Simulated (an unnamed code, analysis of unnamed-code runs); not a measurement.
# SrClF (P4/nmm):V_Cl, thermodynamic levels from a 108-atom cell

Charge states of V_Cl in SrClF (P4/nmm), set against the band edges. Model: a cell of 108 host atoms with 1 Cl taken out.

Method: place-levels on LDA runs: charge-transition levels and formation energies with image-charge correction and potential alignment at the atomic sites, in the unnamed code.

## Step 1: Starting point

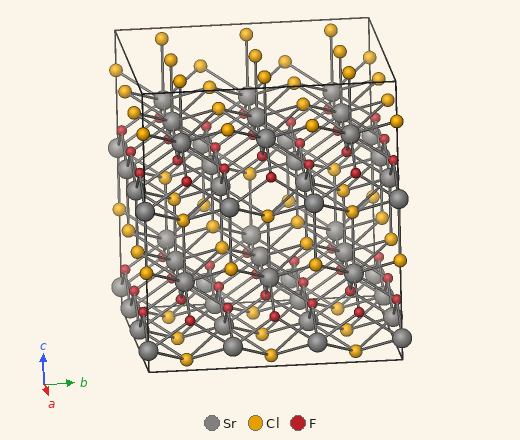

The cell as given, slightly off an axis (strontium grey, chlorine orange, fluorine red). Some periodic images of atoms are drawn too.

The cell holds 107 atoms: 36 Sr, 35 Cl and 36 F. Its edges and angles: a = 12.054 Å, b = 12.054 Å, c = 13.596 Å, α = 90.0°, β = 90.0°, γ = 90.0°. It derives from SrClF (space group P4/nmm). Nearest the centre at fractional (0.500, 0.333, 0.322): Sr50 at 3.00 Å, Sr72 at 3.03 Å, Sr37 at 3.03 Å, Sr84 at 3.03 Å, Sr49 at 3.03 Å, F58 at 3.15 Å, F95 at 3.15 Å, F47 at 3.15 Å.

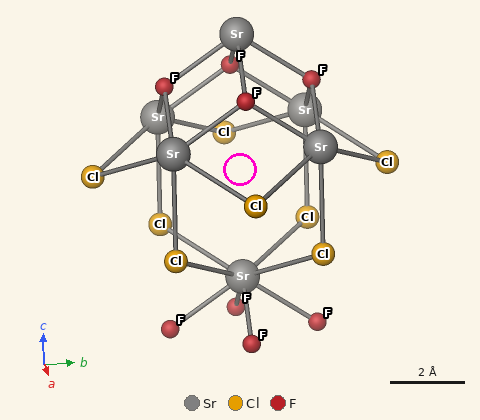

The atoms within 5 Å of the centre. A ring marks the centre wherever it is empty.

Known beforehand: the electronic dielectric constant, (3.08, 3.08, 3.02), and the static one, (7.75, 7.75, 7.61), computed on the host (DFPT, PBEsol, on the LDA cell), and a cell off the functional's own equilibrium shifts the ionic part.

The cell's shortest repeat is 12.1 Å.

## Step 2: Charge states

A transition level is the Fermi level at which two charge states cost the same, so each charge needs its own total energy, at its own relaxed structure.

Each atom starts 0.08 Å or so off its site in a random direction: a symmetric start keeps its symmetry, and would miss off-centre moves and Jahn–Teller distortions. Forces are taken at the zone centre alone. The cell holds 1 electron fewer than the neutral one, with a uniform background that keeps it neutral on the whole.

The sampling was tested on the host first: at the k-points planned (1x1x1 Gamma-centred) its energy lies 0.001 eV an atom from the dense-mesh value, under the bound of 0.02 eV set for this test; that bounds the host's error, not the defect's.

One of the inputs; charge, spin and start change from state to state.

qp1.relax_smeared/input.yaml reads:

```yaml
crystal:
  lattice:
    - [4.01812889, 0.0, 0.0]
    - [0.0, 4.01812889, 0.0]
    - [0.0, 0.0, 6.79821378]
  atoms:
    - { symbol: Sr, position: [0.0, 0.5, 0.79805875] }
    - { symbol: Sr, position: [0.5, 0.0, 0.20194125] }
    - { symbol: Cl, position: [0.5, 0.0, 0.64389526] }
    - { symbol: Cl, position: [0.0, 0.5, 0.35610474] }
    - { symbol: F, position: [0.5, 0.5, 0.0] }
    - { symbol: F, position: [0.0, 0.0, 0.0] }
  supercell: [3, 3, 2]
  defects: [{ vacancy: 50 }]
total_charge: 1
basis:
  ecutwfc: 420
  xc_grid: 2
hamiltonian:
  xc: lda
kpoints:
  mp_grid: { grid: [1, 1, 1] }
scf:
  occupations: { method: fermi_dirac, width: 0.01 }
  max_iter: 60
output:
  forces: true
  charged_corrections: { epsilon: [3.08, 3.08, 3.02], static_epsilon: [7.75, 7.75, 7.61] }
relax:
  f_tol: 0.01
  max_steps: 80
  random_displacement: { amplitude: 0.08, seed: 7 }
checkpoint:
  write: "../qp1.relax_smeared.run"
  compress: false
  write_wavefunctions: true
  write_every: 100000
```

Run with:

```sh
dft run input.yaml --threads 4 --pin off --max-ram 15073MiB --backend cpu --events-out ev --progress --plain --runs-dir out
```

The run of this state that the levels use, under LDA:

qp1.point/input.yaml reads:

```yaml
crystal:
  checkpoint: "../qp1.relax_smeared.run"
  host: checkpoint
total_charge: 1
basis:
  ecutwfc: 420
  xc_grid: 2
hamiltonian:
  xc: lda
kpoints:
  mp_grid: { grid: [1, 1, 1] }
scf:
  occupations: { method: fermi_dirac, width: 0.01 }
  max_iter: 60
output:
  forces: true
  eigenvalues: true
  charged_corrections:
    epsilon: [3.08, 3.08, 3.02]
    static_epsilon: [7.75, 7.75, 7.61]
    defect_position: [0.5, 0.333333, 0.321948]
  eigenstates: { localisation: true }
  populations: true
  band_densities: [{ bands: [v1, v1] }, { bands: [c1, c1] }]
  write_density: true
  write_potential: true
  volumetric_format: npy
checkpoint:
  write: "../qp1.point.run"
  compress: false
  write_wavefunctions: false
  write_every: 100000
```

Relaxations under LDA at the zone centre alone; times on 4 threads of Arm Neoverse V1, shared host:

```csv
charge,moment (μB),occupations,outcome,steps,largest displacement against the far atoms (Å),time
+1,0,fermi-dirac,converged,5,0.18,2.4 min
0,1,fermi-dirac,converged,6,0.03,5.1 min
```

Single points under LDA at the zone centre alone; times on 4 threads of Arm Neoverse V1, shared host:

```csv
charge,moment (μB),occupations,outcome,time
+1,0,fermi-dirac,converged,53 s
0,1,fermi-dirac,converged,2.2 min
```

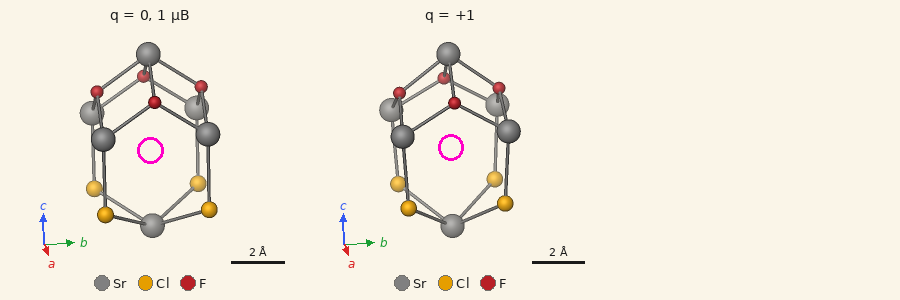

The structures near the centre after relaxation with LDA, by charge. A ring marks the centre wherever it is empty.

Distances (Å) from the ideal centre to the nearest atoms after relaxation with LDA:

```csv
charge,moment (μB),1.,2.,3.,4.,5.,6.
0,1,Sr 2.98,Sr 3.02,Sr 3.03,Sr 3.04,Sr 3.04,F 3.12
+1,0,F 3.01,F 3.01,F 3.02,F 3.02,Sr 3.13,Sr 3.14
```

## Step 3: Levels against the band edges, LDA

A charged cell interacts with its images and the background, and its potential has another zero than the host's. place-levels removes the first by a point-charge model, screened by the static dielectric constant since the ions have relaxed around the charge, and the second by comparing potentials at atoms far from the defect.

The host is a run of the defect-free crystal in the same cutoffs, grids and k-points, so that basis and sampling errors cancel in part in the differences. The host is run in a cell of 6 atoms on a matching mesh. Its band edges are searched through the zone by a band path, so the gap is smaller than, or equal to, that on the mesh. Chemical potentials are energies per atom of Cl (Cl2 molecule), run with the same functional and cutoff.

levels.point.yaml reads:

```yaml
host:
  run: host.point.run
states: [qp1.point.run, q0_M1.point.run]
geometry_from:
  qp1.point.run: qp1.relax_smeared.run
  q0_M1.point.run: q0_M1.relax_smeared.run
  host.point.run: host.relax.run
chemical_potentials:
  Cl:
    energy: -1043.763907
    dataset: "<sha256 of the dataset>"
epsilon: [3.08, 3.08, 3.02]
static_epsilon: [7.75, 7.75, 7.61]
vertical:
  - { from: qp1.point.run, to: qp1.point_neutral.run }
```

Run with:

```sh
dft place-levels levels.point.yaml -- --threads 4 --pin off --max-ram 15073MiB
```

Numbers of over 12 decimals in the logs are rounded to 6 here.

Log:

```text
[... repeated set-up lines and file paths are left out, and long positions are rounded to six places ...]
(+1/0) 4.504 eV above the valence edge, 1.030 eV under the conduction edge
formation energy of charge +1: +0.436 eV with the Fermi level at the valence edge
formation energy of charge 0: +4.940 eV with the Fermi level at the valence edge
vertical +1 to 0: no energy, since no alignment is typed
  the change from vertical[0].from (qp1.point.run) to vertical[0].to (qp1.point_neutral.run): by its potential at epsilon [3.08, 3.08, 3.02] it stands at 0.500 0.333 0.308, with an rms radius of about 2.9 Å (1.7 1.7 1.7 Å across the planes of the cell's [...]
  edges by lda, gap 5.534 eV; the host is sampled to repeats of 12.05 Å
  the defect's cells are sampled to repeats of 12.05 Å, like sampling
  charge +1: -189379.5733 eV with its correction of +0.097 eV, at epsilon [7.75, 7.75, 7.61], aligned at sites: -0.1134 eV, mean over 61 atomic sites at or beyond 6.03 Å from the defect at [0.5000, 0.3333, 0.3219], with +0.000000 for the charge's moments and [...]
  charge 0: +0.000 eV for its dipole among its images, +0.000 omitted
  of states[0] (qp1.point.run): its only k-point is the zone centre, where a defect's energies can be off by tenths of an eV or more: see "From the zone centre to a mesh" in the quickstart; [...]
  of states[1] (q0_M1.point.run): its only k-point is the zone centre, where a defect's energies can be off by tenths of an eV or more: see "From the zone centre to a mesh" in the quickstart
  of vertical[0].from (qp1.point.run): its only k-point is the zone centre, where a defect's energies can be off by tenths of an eV or more: see "From the zone centre to a mesh" in the quickstart; [...]
  vertical[0].to (qp1.point_neutral.run): levels filled in part (TS 0.007 eV): its energy is of no whole electron's
  of vertical[0].to (qp1.point_neutral.run): its only k-point is the zone centre, where a defect's energies can be off by tenths of an eV or more: see "From the zone centre to a mesh" in the quickstart; [...]
```

Elapsed: 0.27 s, on 4 threads of Arm Neoverse V1, shared host.

Levels between the charges placed, in eV above the valence top:

```csv
,gap (eV),(+1/0)
LDA,5.53,4.50
```

Corrections by state:

```csv
charge,moment (μB),image terms and alignment (eV),band filling (eV),ε used,"over the lowest of its charge, as the program ranks them, band filling apart (eV)"
+1,0.0,0.097,-,"principal values (7.61, 7.75, 7.75)",0.000
0,1.0,0.000,-,-,0.000
```

The charged structures listed were also run neutral, and place-levels reads from each pair, by the potential or the spins, how wide the charge is by which they differ; that can be the carrier of either run.

```csv
charge,rms radius (Å),spread where it is widest against the cell (Å),wide from (Å),reading
+1,2.9,1.67,2.09,narrow
```

The neutral runs of these pairs need not share the spin of the lowest neutral state, and very wide values only mean spread over the cell.

From the program's caveats on the states, each cut to its opening words:

- charge +1, 0 (1 μB): its only k-point is the zone centre, where a defect's energies can be off by tenths of an eV or more
- charge +1: its displacements don't fall off away from the defect: farther atoms stand 0.017 Å off the host's places

Chemical potentials of the elements' reference phases, run alike. Formation energies (elemental references), with the Fermi level at the valence top and at the conduction bottom (gap 5.53 eV):

```csv
charge,at valence top (eV),at conduction bottom (eV),correction included (eV)
+1,0.44,5.97,0.10
0,4.94,4.94,0.00
```

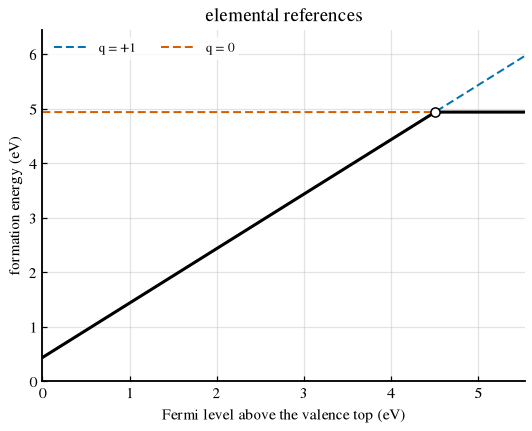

Formation energy against Fermi level; the thick line follows the lowest charge state and circles mark the transition levels.

The charge transition levels (eV, zero at the valence-band top of the host):

```csv
,conduction bottom,valence top
V_Cl,5.53,0.00
```

```csv
,level,energy (eV)
V_Cl,(+1/0),4.50
```

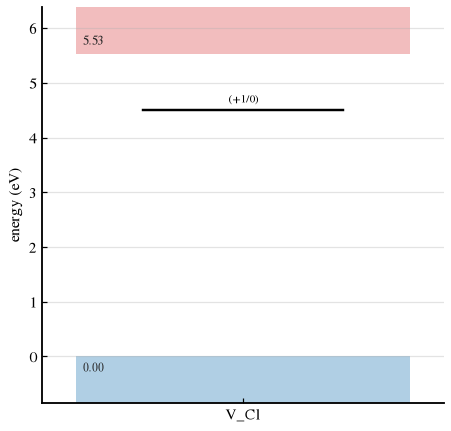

Charge transition levels. Shaded: valence and conduction bands.

## Step 4: Summary of results

```yaml
gap_of_the_host: 5.53 eV (LDA)
level_plus_1_over_0: 4.50 eV above the valence top
lowest_of_the_charges_placed_just_above_the_valence_top_0p02_ev: +1
lowest_of_the_charges_placed_just_below_the_conduction_bottom_0p02_ev: 0
lowest_formation_energy_at_mid_gap_of_the_charges_run_elemental_references: 3.20 eV
```

**Reading.** Of the charges placed (0 and +1), the lowest changes at 4.50 eV (+1/0) above the valence top, in a gap of 5.53 eV. Charges above +1 and below 0 were not placed, so these runs say nothing of levels that involve them. States placed: +1 at 0 μB; 0 at 1 μB. Other spin states or structures, where not listed, weren't placed. Limits: sampling at the zone centre alone can move energies of charged and open-shell states by tenths of an eV or more in cells of this size; LDA makes the gap too small and tends to spread out bound carriers; where a gas molecule sets a chemical potential or the host's formation energy, its binding is uncorrected.

[Logs are printed without paths, hosts, clocks, repeated set-up lines and the standing remarks that a program may print on its own settings, such as how far it seeks lower states.]

[Hosts, paths, dates, database ids (printed as entryN), source tags and the programs' standing remarks are cut or masked in the printed files.]

[Where a table of states has a column of steps, it counts the stored structures, which are thinned; the runs took as many ionic steps or more.]

[A defect's name tells the site on which it was built; relaxed atoms can leave that site.]

[For some hosts the program warned that the k-mesh of the response run may be too coarse for force constants and the static dielectric constant; such warnings are not shown here.]
